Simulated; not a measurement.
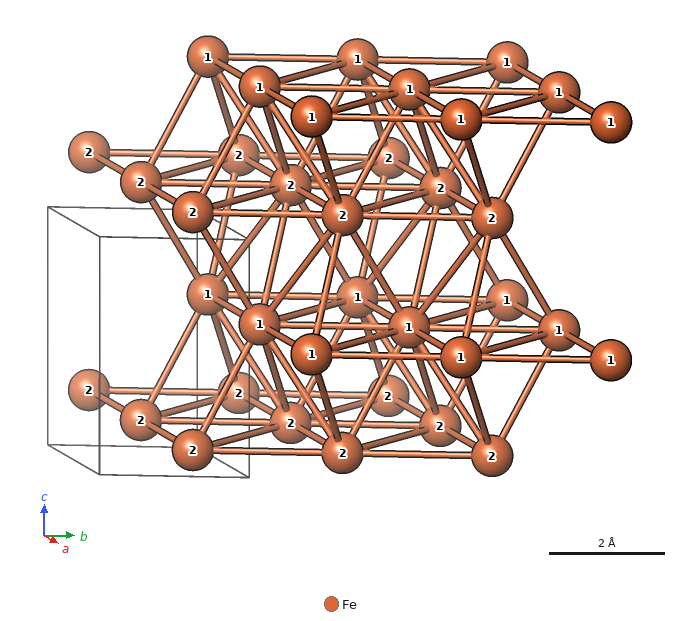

*The input geometry (ball-and-stick view of the cell of the calculation, repeated 3 × 3 × 2, seen slightly off an axis; atoms are numbered from 1 in the order of the input).*

Near neighbours in the crystal (not all of them lie inside the picture): Fe has 12 Fe at 2.39 to 2.68 Å.

# Field-gradient calculation, with input and output: Fe

- system: Fe (P-1, 2 atoms in the cell)
- method: DFT, PBEsol, PAW with the program's default frozen-core files, scalar-relativistic, spin-polarised

The structure derives from a Materials Project entry. It belongs to a series of runs on one base structure; here: equal xx and yy strain of -1 %, PAW files. Figures and captions count atoms from 1; the log counts them from 0 in places.

Log:
```
Engine: dft, x86_64-unknown-linux-gnu
Pseudopotentials: kind: paw
Pseudopotential: Fe, paw, valence charge 16, recommended cutoff 420 eV (normal), Fe.paw
Functional definition: PBEsol
  exchange = pbesol_x
  correlation = pbesol_c
Crystal: 2 atoms, lattice volume = 23.860 Å³
Basis set: ecut = 420 eV, 455 PW (Γ), exchange–correlation on 32×36×60 points (8 copies of the dense FFT grid, shifted against one another)
Bands: 23, of which v1, the nominal top of the filled ones, is band 16 counted from 1 (15 counted from 0)
Symmetry: 2 space group operations
Space group: P-1 (ITA 2), of the structure as read, at distance tolerance 2.9e-5 Å
Magnetic group: BNS 2.4 (UNI 4), of the structure as read, at distance tolerance 2.9e-5 Å
k-points: 1616 of 3230
Non-local potential: Fe, projectors of the file, l = 0: 3, l = 1: 2, l = 2: 3, l = 3: 1
PAW form: soft (Blöchl's): semilocal exchange-correlation on the pseudo side does not see the compensation charge
PAW frozen core: Fe, regenerated for the run's functional, and the local potential with it (the file was generated under x = pbe(κ = 0.804, μ = 0.2195149727645171), c = pbe(β = 0.06672455060314922))
PAW one-centre angular grid: Fe, 590 points (default); XC on 64 Gauss nodes
Initial density: superposition of atomic densities (chi_scale 0.1, normalization cell)
Starting moments: Σ|m| = 6 μB on 2 of 2 sites
Initial wavefunctions: pseudopotential atomic-orbital guess
Functional: x = pbesol(κ = 0.804, μ = 0.12345679012345678), c = pbesol(β = 0.046)
SCF iter   1: F=—  HF=-8897.495946 eV  |F-HF|=—  |Δ(HF+E_count)|=         —  Δρ=1.27e-1 (↑1.27e-1 ↓4.37e-2)  dr2=2.84e0  dr2_m=9.89e-1  M=4.317 μB ∫|m|=4.369 μB  β_m=0.30  ethr=3.10e-3  ⟨swp⟩=4.8  Hψ=272577  notcnv=0
Mixer restart at iter 1: flushing history
preconditioner: auto → none  [metal: Δε(μ)=0.000 eV  Ē_g=8.296 eV  σ=0.050 eV  W_gap=0.00  n_scr=4 (ndim 8)  ℏωp=30.4 eV  f_vac=0.000  D(μ)=3.52/eV (n_scr^D=48)  sad-step TF]
SCF iter   2: F=—  HF=-8896.353182 eV  |F-HF|=—  |Δ(HF+E_count)|=    1.14e0  Δρ=2.86e-2 (↑2.01e-2 ↓2.86e-2)  dr2=2.42e-1  dr2_m=5.92e-2  M=4.951 μB ∫|m|=5.021 μB  β_m=0.33  ethr=3.10e-3  ⟨swp⟩=2.9  Hψ=141849  notcnv=0  defer=4155
SCF iter   3: F=—  HF=-8896.635013 eV  |F-HF|=—  |Δ(HF+E_count)|=   2.82e-1  Δρ=1.86e-2 (↑1.86e-2 ↓1.52e-2)  dr2=1.59e-2  dr2_m=5.14e-2  M=5.090 μB ∫|m|=5.186 μB  β_m=0.54  ethr=7.56e-4  ⟨swp⟩=2.2  Hψ=105286  notcnv=0  defer=4156
SCF iter   4: F=—  HF=-8897.089623 eV  |F-HF|=—  |Δ(HF+E_count)|=   4.55e-1  Δρ=1.06e-2 (↑1.06e-2 ↓7.06e-3)  dr2=6.74e-3  dr2_m=1.47e-2  M=5.026 μB ∫|m|=5.152 μB  β_m=0.73  ethr=4.98e-5  ⟨swp⟩=2.8  Hψ=154142  notcnv=0  defer=4156
SCF iter   5: F=—  HF=-8897.247523 eV  |F-HF|=—  |Δ(HF+E_count)|=   1.58e-1  Δρ=1.02e-2 (↑1.02e-2 ↓1.50e-3)  dr2=1.92e-2  dr2_m=5.15e-3  M=5.009 μB ∫|m|=5.159 μB  β_m=0.82  ethr=2.11e-5  ⟨swp⟩=2.4  Hψ=139436  notcnv=0  defer=4269
SCF iter   6: F=—  HF=-8897.263498 eV  |F-HF|=—  |Δ(HF+E_count)|=   1.60e-2  Δρ=8.17e-4 (↑8.17e-4 ↓4.17e-4)  dr2=1.74e-4  dr2_m=2.26e-5  M=4.946 μB ∫|m|=5.106 μB  β_m=0.84  ethr=2.11e-5  ⟨swp⟩=2.1  Hψ=142223  notcnv=0  defer=4289
SCF iter   7: F=—  HF=-8897.263527 eV  |F-HF|=—  |Δ(HF+E_count)|=   2.95e-5  Δρ=1.35e-4 (↑1.35e-4 ↓6.38e-5)  dr2=1.07e-6  dr2_m=1.66e-6  M=4.947 μB ∫|m|=5.109 μB  β_m=0.86  ethr=5.43e-7  ⟨swp⟩=1.4  Hψ=97277  notcnv=0  defer=4284
SCF iter   8: F=—  HF=-8897.263532 eV  |F-HF|=—  |Δ(HF+E_count)|=   5.07e-6  Δρ=5.16e-5 (↑5.16e-5 ↓4.74e-5)  dr2=1.79e-8  dr2_m=5.28e-7  M=4.947 μB ∫|m|=5.109 μB  β_m=0.92  ethr=3.34e-9  ⟨swp⟩=1.9  Hψ=98497  notcnv=0  defer=4284
SCF iter   9: F=—  HF=-8897.263532 eV  |F-HF|=—  |Δ(HF+E_count)|=  4.62e-10  Δρ=2.90e-5 (↑2.90e-5 ↓2.84e-5)  dr2=2.15e-8  dr2_m=1.77e-7  M=4.947 μB ∫|m|=5.109 μB  β_m=0.96  ethr=5.58e-11  ⟨swp⟩=2.1  Hψ=113767  notcnv=0  defer=4284
SCF iter  10: F=—  HF=-8897.263532 eV  |F-HF|=—  |Δ(HF+E_count)|=   6.37e-8  Δρ=1.41e-5 (↑1.41e-5 ↓1.15e-5)  dr2=3.13e-7  dr2_m=1.42e-9  M=4.947 μB ∫|m|=5.109 μB  β_m=0.69  ethr=5.58e-11  ⟨swp⟩=2.4  Hψ=139355  notcnv=0  defer=4284
SCF iter  11: F=-8897.263532 eV  HF=-8897.263532 eV  |F-HF|=7.25e-9  |Δ(HF+E_count)|=   8.45e-8  Δρ=5.03e-6 (↑5.03e-6 ↓2.18e-6)  dr2=8.87e-9  dr2_m=5.76e-10  M=4.947 μB ∫|m|=5.108 μB  ethr=5.58e-11  ⟨swp⟩=7.9  Hψ=456574  notcnv=0
SCF 1 converged in 11 iterations: F = -8897.263532 eV  dr2 = 8.87e-9
  greatest PAW one-centre occupation: 1.002 electrons in one spin orbital (limit 2), on the Fe atom at site 1 (counted from 0), in its partial waves of l = 1
```

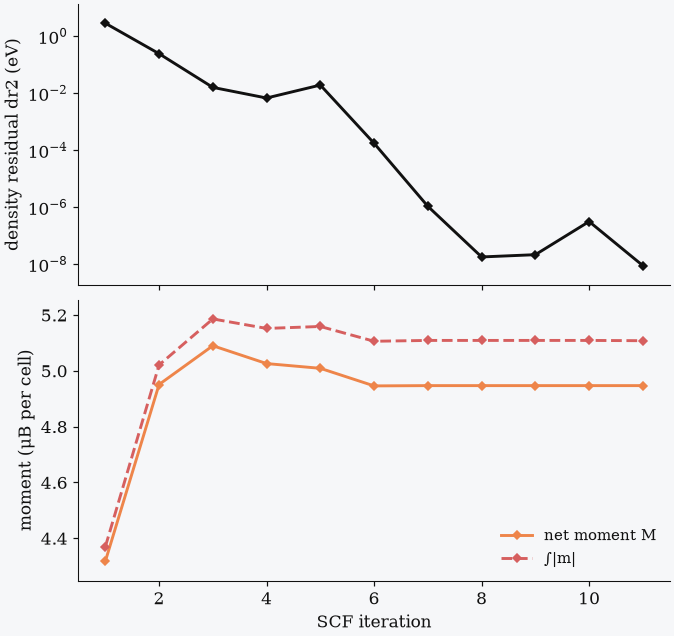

*Convergence of the self-consistent field: density residual dr2 and magnetic moment against the SCF iteration.*

The residual falls unevenly and jumps up by a factor of two or more 2 times on the way down. The net moment goes from 4.3 to 4.9 μB per cell.

```
SCF converged after 11 iterations
Magnetization: 4.9467 μB (18.4734 up, 13.5266 down)
Absolute magnetization: 5.1085 μB (∫|ρ↑−ρ↓|, with the PAW one-centre terms)
Spin contamination: 0.0710 ħ² per cell (⟨S²⟩ above its minimum at these occupations)
Per-site moments (μB) at R_I (Å): [(2.47617529170231, 0.9863781504637502), (2.4761752917023103, 0.9863781504637502)]
Free energy (F): -8897.263532 eV
Harris-Foulkes:  -8897.263532 eV  (|F-HF|=7.25e-9)
Internal energy: -8897.244974 eV  (E = F + TS)
E sigma→0 (E₀):  -8897.254253 eV
Entropy (-TS):   -0.018558 eV (-9.279 meV/atom)
Fermi energy:    17.485252 eV
--- Per-component energies (eV) ---
  E_band       = -454.659060
  E_kinetic    = 698.758846
  E_local      = -4262.396977  (includes V_loc(G=0)·N_el)
  E_nonlocal   = 443.019009
  E_hartree    = 1782.423016
  E_xc         = -232.979395
  E_vxc        = -301.186743  (∫ρ·V_xc dr)
  E_paw        = -2671.693002  (= ΣΔE_a)
  E_vpaw       = -597.693037  (= ΣTr[D̂ρ^β])
  E_aug_tail   = 0.001685  (compensation charges beyond the density's cutoff)
  E_ewald      = -4654.736559
  E_core_change = 0.358403  (= ΣΔE_core)
  E_smearing   = -0.018558  (= −TS)
  E_closure    = 0.000000  (closes the sum)
  Σ components = -8897.263532   (vs F -8897.263532, Δ=0.00e0)
--- Forces (eV/Å), atoms counted from 1 ---
  atom   1  Fe    -0.02925435     0.06185579     0.00009160
  atom   2  Fe     0.02925435    -0.06185579    -0.00009160
  max |Σ_I F_I| component: 0.00e0 eV/Å
--- Stress (GPa, compression-positive) ---
       -7.718481      -0.173502       0.063473
       -0.173505      -9.328275      -0.000956
        0.063476      -0.000958      -9.655838
  P = ⅓ Tr σ = -8.9009 GPa (-89.009 kbar)
--- PAW observables at the nuclei: V_zz in 10²¹ V/m², potentials from the cell's mean, atoms counted from 1 ---
  atom   1  Fe V_zz =    -0.900681   η = 0.0616   by run symmetry: allowed
            electrostatic potential = -3211.727360 V   contact ρ = 100351.408352 e/Å³   contact ρ_s (e/Å³): all electrons -4.276556, valence +1.979876
  atom   2  Fe V_zz =    -0.900681   η = 0.0616   by run symmetry: allowed
            electrostatic potential = -3211.727360 V   contact ρ = 100351.408352 e/Å³   contact ρ_s (e/Å³): all electrons -4.276556, valence +1.979876
--- Band table (eV; the first three rows and the last of 3232) ---
  k-point 0 ↑: bands = ["-70.4422", "-70.3880", "-36.7602", "-36.4966", "-36.4319", "-36.4294", "-36.3491", "-36.3401", "8.9294", "12.5513", "14.5629", "14.6121", "15.3491", "15.4336", "15.7777", "15.8314", "16.3432", "16.5590", "16.8922", "17.0987", "23.1518", "35.7367", "39.5050"]
  k-point 1 ↑: bands = ["-70.4408", "-70.3893", "-36.7524", "-36.4957", "-36.4393", "-36.4309", "-36.3489", "-36.3403", "9.0203", "12.5211", "14.5617", "14.6055", "15.3159", "15.4771", "15.7463", "15.8032", "16.3836", "16.5726", "16.5832", "17.0594", "23.6620", "35.8430", "38.7744"]
  k-point 2 ↑: bands = ["-70.4370", "-70.3931", "-36.7298", "-36.4951", "-36.4588", "-36.4353", "-36.3482", "-36.3410", "9.2888", "12.4012", "14.5670", "14.5877", "15.2222", "15.5661", "15.6794", "15.7362", "15.9186", "16.4761", "16.6377", "16.9463", "24.9436", "36.1354", "37.0994"]
  k-point 1615 ↓: bands = ["-67.4764", "-67.4467", "-34.0236", "-33.9727", "-33.7842", "-33.7067", "-33.6391", "-33.5978", "14.2948", "14.8783", "15.0367", "16.4625", "17.3568", "17.7362", "17.9536", "19.4951", "19.6443", "19.9114", "20.8071", "23.1901", "27.1337", "27.6250", "30.9615"]
```

File rho_z.tsv:
```
# z_ang	rho[e/angstrom^3]	rho_spin[e/angstrom^3]
# format = dft-planar-average/11
# lattice	2.391219759	0.000000000	0.000000000
# lattice	1.189243501	2.335087274	0.000000000
# lattice	0.007185123	-0.000159344	4.273086754
# sites	2
# site	26	2.985352932	1.799101057	3.204818912
# site	26	0.602295450	0.535826873	1.068267843
0.000000	2.710455e-1	6.132767e-4
0.142436	2.881254e-1	6.807825e-3
0.284873	3.542877e-1	2.657011e-2
0.427309	5.517698e-1	7.119796e-2
0.569746	9.905667e-1	1.581484e-1
0.712182	1.731870e0	2.937118e-1
0.854619	2.656933e0	4.473763e-1
0.997055	3.349837e0	5.508292e-1
1.139491	3.349816e0	5.508257e-1
1.281928	2.656885e0	4.473679e-1
1.424364	1.731822e0	2.937037e-1
1.566801	9.905330e-1	1.581443e-1
1.709237	5.517505e-1	7.119811e-2
1.851674	3.542778e-1	2.657292e-2
1.994110	2.881188e-1	6.811673e-3
2.136546	2.710394e-1	6.173524e-4
2.278983	2.881188e-1	6.811673e-3
2.421419	3.542778e-1	2.657292e-2
2.563856	5.517505e-1	7.119811e-2
2.706292	9.905330e-1	1.581443e-1
2.848729	1.731822e0	2.937037e-1
2.991165	2.656885e0	4.473679e-1
3.133601	3.349816e0	5.508257e-1
3.276038	3.349837e0	5.508292e-1
3.418474	2.656933e0	4.473763e-1
3.560911	1.731870e0	2.937118e-1
3.703347	9.905667e-1	1.581484e-1
3.845784	5.517698e-1	7.119796e-2
3.988220	3.542877e-1	2.657011e-2
4.130656	2.881254e-1	6.807825e-3
```

File v_z.tsv:
```
# z_ang	v_es[eV]	v_tot_up[eV]	v_tot_dn[eV]
# format = dft-planar-average/11
# xc	pbesol
# density_cutoff_ev	1680
# datasets	Fe=:simpson_from_first_knot:soft:shift=-844433
# lattice	2.391219759	0.000000000	0.000000000
# lattice	1.189243501	2.335087274	0.000000000
# lattice	0.007185123	-0.000159344	4.273086754
# sites	2
# site	26	2.985352932	1.799101057	3.204818912
# site	26	0.602295450	0.535826873	1.068267843
0.000000	1.741694e1	6.959389e0	6.657324e0
0.142436	1.678088e1	6.148237e0	5.998882e0
0.284873	1.459120e1	3.370613e0	3.547599e0
0.427309	1.102218e1	-1.144055e0	-6.605000e-1
0.569746	6.919635e0	-6.340064e0	-5.691891e0
0.712182	3.184981e0	-1.111162e1	-1.045775e1
0.854619	4.547332e-1	-1.465655e1	-1.407981e1
0.997055	-9.636136e-1	-1.652632e1	-1.601570e1
1.139491	-9.635779e-1	-1.652627e1	-1.601564e1
1.281928	4.548367e-1	-1.465641e1	-1.407965e1
1.424364	3.185141e0	-1.111140e1	-1.045751e1
1.566801	6.919830e0	-6.339799e0	-5.691595e0
1.709237	1.102237e1	-1.143790e0	-6.601974e-1
1.851674	1.459135e1	3.370825e0	3.547862e0
1.994110	1.678097e1	6.148368e0	5.999081e0
2.136546	1.741700e1	6.959479e0	6.657489e0
2.278983	1.678097e1	6.148368e0	5.999081e0
2.421419	1.459135e1	3.370825e0	3.547862e0
2.563856	1.102237e1	-1.143790e0	-6.601974e-1
2.706292	6.919830e0	-6.339799e0	-5.691595e0
2.848729	3.185141e0	-1.111140e1	-1.045751e1
2.991165	4.548367e-1	-1.465641e1	-1.407965e1
3.133601	-9.635779e-1	-1.652627e1	-1.601564e1
3.276038	-9.636136e-1	-1.652632e1	-1.601570e1
3.418474	4.547332e-1	-1.465655e1	-1.407981e1
3.560911	3.184981e0	-1.111162e1	-1.045775e1
3.703347	6.919635e0	-6.340064e0	-5.691891e0
3.845784	1.102218e1	-1.144055e0	-6.605000e-1
3.988220	1.459120e1	3.370613e0	3.547599e0
4.130656	1.678088e1	6.148237e0	5.998882e0
```

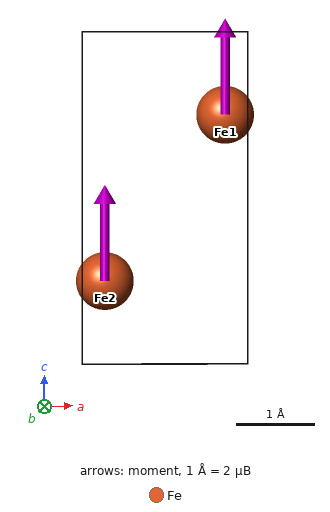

*Magnetic moments of the sites as pink arrows (ball-and-stick view of the cell of the calculation, along the b axis; atoms are numbered from 1 in the order of the input); small moments hardly show. The run is collinear, so the axis drawn is arbitrary.*

Site moments: Fe1, Fe2 (2.48 μB). They are counted near the atoms and needn't add up to the moment of the cell.

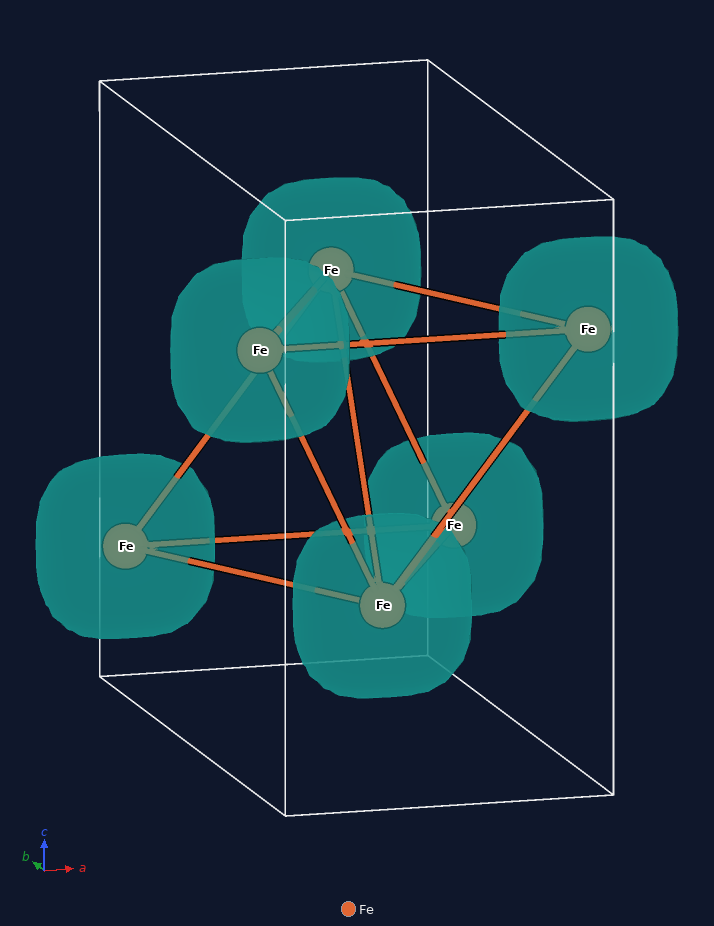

*Isosurfaces of the spin density (up minus down) at +0.5 (teal) and −0.5 e/Å³ (pink), seen slightly off an axis. Sticks mark near contacts. The outline is the cell set on symmetry axes.*

The cell of the calculation (2 atoms) carries 4.9 μB net. Only one sign reaches the isovalue. Core electrons are frozen (PAW), so the fields are smoothed inside the atomic spheres.

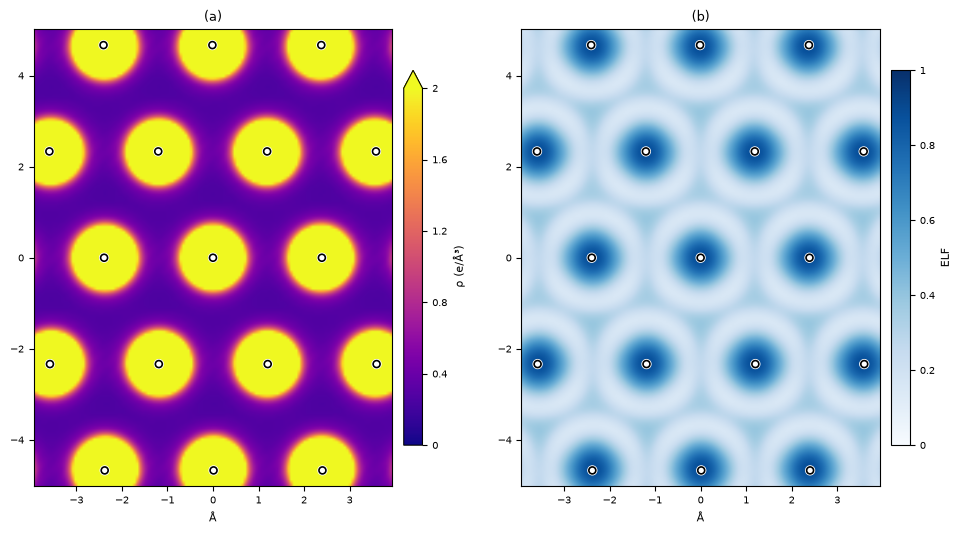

*(a) valence charge density (pseudo); (b) ELF on the (001) plane of the conventional cell. Circles mark the nuclei in the plane (Fe).*

Atoms in the plane: Fe. Fe–Fe (2.39 Å): ρ is about 0.41 e/Å³ halfway; the ELF is about 0.25 at the midpoint; no shared electron pair. Fe–Fe (2.63 Å): ρ is about 0.29 e/Å³ halfway; the ELF is about 0.30 at the midpoint (no shared electron pair). Away from the nuclei the density in this plane falls to 0.26 e/Å³ at its lowest. The strong features right at Fe lie inside the PAW spheres (semicore, d or f shells) and say nothing about bonding.

This output came from the following input.

Input:
```yaml
crystal:
  lattice:
    - [2.3912197587, 0.0, 0.0]
    - [1.1892435009, 2.335087274, 0.0]
    - [0.0071851229, -0.0001593438, 4.2730867543]
  atoms:
    - { symbol: Fe, position: [0.86300463, 0.77051534, 0.7500009], spin: 3.0 }
    - { symbol: Fe, position: [0.13699537, 0.22948466, 0.2499991], spin: 3.0 }
magnetization:
  spin_polarized: true
kpoints:
  mp_grid: { grid: [19, 17, 10] }
scf:
  occupations: { method: fermi_dirac, width: 0.05 }
hamiltonian:
  xc: pbesol
  pseudopotentials: { kind: paw }
output:
  forces: true
  stress: true
  eigenvalues: true
  efg: { contact_densities: true }
  write_density: true
  write_potential: true
  elf: true
  volumetric_format: npy
```

Run as:
```bash
dft run input.yaml --threads 1 --pin off --max-ram 3072MiB --backend cpu --events-out ev --progress --plain --runs-dir out
```

Key numbers:

| quantity | value |
| --- | --- |
| outcome | converged |
| space group (tolerance 0.01 Å) | P-1 (2) |
| electrons treated | 32 |
| free energy | −8897.2635 eV |
| Fermi energy | 17.485 eV |
| net moment of the cell | 4.95 μB |
| integrated absolute moment | 5.11 μB |
| pressure | −8.90 GPa |
| field gradient V_zz (10²¹ V/m²) | Fe −0.90, Fe −0.90 |
| largest force (length of the vector) | 0.068 eV/Å |
| hardware | 1 thread of Intel Xeon (Sapphire Rapids), 64 GiB of memory available, shared host |
| wall time | 2 min |
| peak memory | 1.5 GiB |

The cell is under a tension of 8.9 GPa at this level, so it is not at its equilibrium volume.
